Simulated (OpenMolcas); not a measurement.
Run report: V⁴⁺, multiconfigurational calculation

V⁴⁺, among 5 point charges of −2 e at 2.19 Å, trigonal bipyramid (D3h), axial distortion 1.09, whose field is part of the energies. Computed at this level: state-averaged SS-CASPT2, IPEA shift 0.25, imaginary shift 0.1 hartree, closed shells 3s 3p correlated, active space 1 electron in the shell 3d, basis ANO-RCC-VDZP, DKH2 scalar Hamiltonian, spin-orbit coupling by RASSI with atomic mean-field integrals (OpenMolcas).

Output (extracts):
```
--- CASPT2 ---
Orbital specifications:
      -----------------------

      Symmetry species                           1
                                                 a
      Frozen orbitals                            5
      Inactive orbitals                          4
      Active orbitals                            5
      Secondary orbitals                        20
      Deleted orbitals                           0
      Number of basis functions                 34
Type of calculation                        SS-CASPT2
      Fock operator                              state-specific
      IPEA shift                                 0.25
      Real shift                                 0.00
      Imaginary shift                            0.10
      The input orbitals will be transformed to quasi-canonical
Reference energy:        -954.0360788181
      E2 (Non-variational):      -0.1931745451
      Shift correction:          -0.0000665405
      E2 (Variational):          -0.1932410856
      Total energy:            -954.2293199037
      Residual norm:              0.0000002494
      Reference weight:           0.96634
      Contributions to the CASPT2 correlation energy
      Active & Virtual Only:         -0.0000000001
      One Inactive Excited:          -0.0364961786
      Two Inactive Excited:          -0.1566783664
Reference energy:        -954.0360788167
      E2 (Non-variational):      -0.1931745877
      Shift correction:          -0.0000665407
      E2 (Variational):          -0.1932411284
      Total energy:            -954.2293199451
      Residual norm:              0.0000002489
      Reference weight:           0.96634
      Contributions to the CASPT2 correlation energy
      Active & Virtual Only:         -0.0000000001
      One Inactive Excited:          -0.0364962262
      Two Inactive Excited:          -0.1566783615
::    CASPT2 Root  1     Total energy:   -954.22931990
::    CASPT2 Root  2     Total energy:   -954.22931995
::    CASPT2 Root  3     Total energy:   -954.22606713
::    CASPT2 Root  4     Total energy:   -954.22654051
::    CASPT2 Root  5     Total energy:   -954.22070365
```

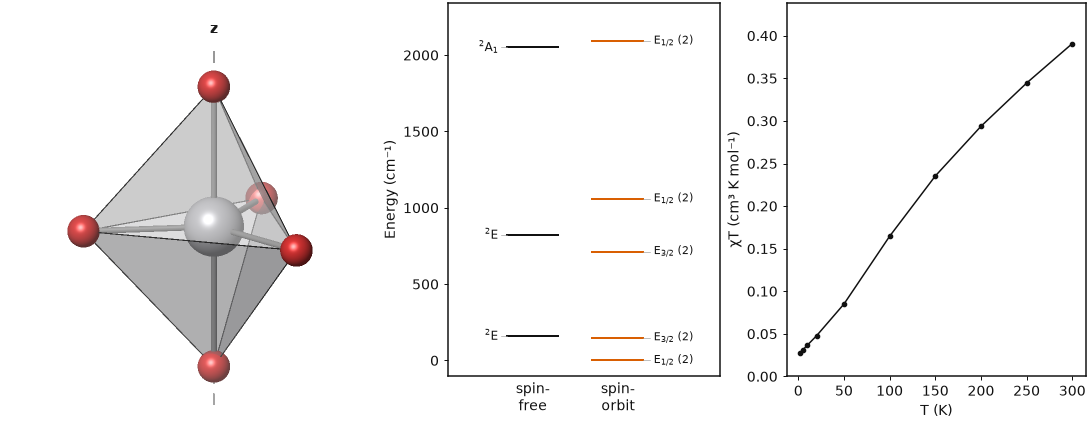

**Figure 1.** V⁴⁺ (3d) among 5 point charges of −2 e at 2.19 Å, arranged as: trigonal bipyramid (D3h), axial distortion 1.09, with its levels and susceptibility. Labels give the representation in O, Td, D4 or D3 as the site allows (double group for half-integer spin) where it could be assigned and, in brackets, the degeneracy; spin-free states, where drawn, share the zero of the spin-orbit levels. Powder susceptibility by Van Vleck's formula. The ground level is E₁/₂, a Kramers doublet, 100 % from states of spin multiplicity 2. Its principal g values are 0.04, 0.64 and 0.64, easy-plane. The next level lies at 149 cm⁻¹ (E₃/₂). The lowest spin-free state is ²E, from the free-ion D term; of the same spin there follow at 662 cm⁻¹ (²E) and 1,890 cm⁻¹ (²A₁) above it. χT is 0.0280 cm³ K mol⁻¹ at 2 K and 0.391 at 300 K, an effective moment of 1.77 μB.

Input:
```
&GATEWAY
Coord
1

V 0.0 0.0 0.0
Basis=ANO-RCC-VDZP
Group=NoSym
NoMove
AngMom=0.0 0.0 0.0
AMFI
XField
5 Angstrom 0
2.190000 0.000000 0.000000 -2.000000
-1.095000 1.896596 0.000000 -2.000000
-1.095000 -1.896596 0.000000 -2.000000
0.000000 0.000000 2.387100 -2.000000
0.000000 0.000000 -2.387100 -2.000000
&SEWARD
&RASSCF
FileOrb=start.orb
Symmetry=1
Spin=2
nActEl=1 0 0
Inactive=9
Ras2=5
CIRoot=5 5 1
SDav=5
CIMx=300
Iter=120 100
PrWF=0.3
OrbListing=Nothing
MaxOrb=0
>>> COPY $Project.JobIph JOB001
&RASSI
NrOfJobIphs=1 5
1 2 3 4 5
IphNames
JOB001
EJob
SpinOrbit
DIPRint=1.0
SOCoupling=1000.0
Subsets=2
Property=9
'ANGMOM' 1 'ANGMOM' 2 'ANGMOM' 3 'MLTPL  1' 1 'MLTPL  1' 2 'MLTPL  1' 3
'AMFI' 1 'AMFI' 2 'AMFI' 3
SOProperty=3
'ANGMOM' 1 'ANGMOM' 2 'ANGMOM' 3
>>> COPY JOB001 $Project.JobIph
&CASPT2
Multistate=5 1 2 3 4 5
NoMult
Frozen=5
IPEA=0.25
Imaginary=0.1
MaxIter=60
WThr=0.0 0.3 0.05
PrWF=0.5
NoMix
```

The file start.orb holds starting orbitals from an earlier step. A driver script formed the levels outside the program, from RASSI's spin-orbit matrix and the CASPT2 energies (for multi-state variants, the effective Hamiltonian), averaged over the components of each term or state. The log and the time are those of the CASPT2 step.

Launched with:
```bash
OMP_NUM_THREADS=1 MOLCAS_MEM=1689 MOLCAS_PROJECT=a pymolcas a.inp > a.log  # once for each step of the input, in one work folder
```

Key numbers:

| quantity | value |
| --- | --- |
| outcome | converged |
| energy of the lowest spin-free term | −954.22932 hartree |
| energy of the lowest spin-orbit level | −954.23005 hartree |
| CASPT2 correlation energy | −0.1932 hartree |
| largest spread among components of a term | 103.9 cm⁻¹ |
| lowest reference weight | 0.966 |
| hardware | 1 thread of Arm Neoverse V1, 24 GiB of memory available, shared host |
| wall time | 0.52 s |

Notes:

The components of ²E, which symmetry makes degenerate, are split by 104 cm⁻¹ in CASPT2. This is an artefact; the levels of such states rest on averages and are uncertain by about as much. Caveats: point charges lack covalency, field too small at true ligand charges.
